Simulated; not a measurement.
# Nb₃SBr₇ monolayer: how its atoms lie

Nb₃SBr₇ monolayer; a = 7.051 Å in the plane. This is the relaxed structure, by PBEsol.

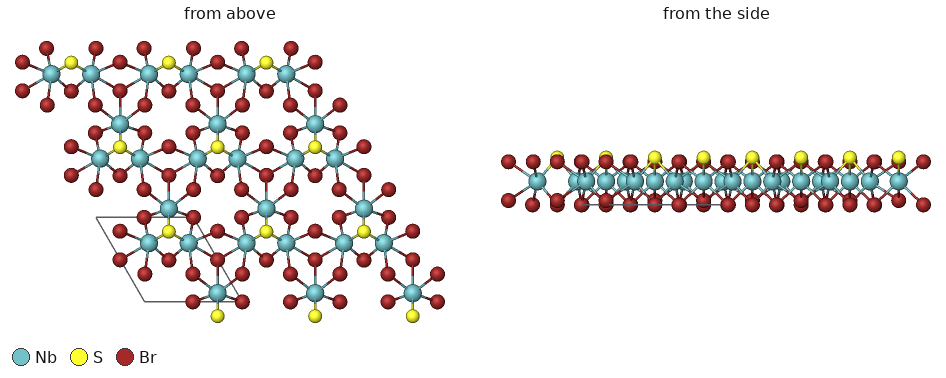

From bottom to top the planes hold Br, Br, Nb, Br, S, and the layer measures 3.41 Å from the lowest to the highest nuclei. Around each Nb lie five Br and one S, 2.39–2.78 Å away.

Run time: 95 s on 4 threads of Arm Neoverse V1, shared host (cell relaxation, PBEsol, Nb3SBr7, 11 atoms, k-mesh 6×6×1, cutoff 420 eV).
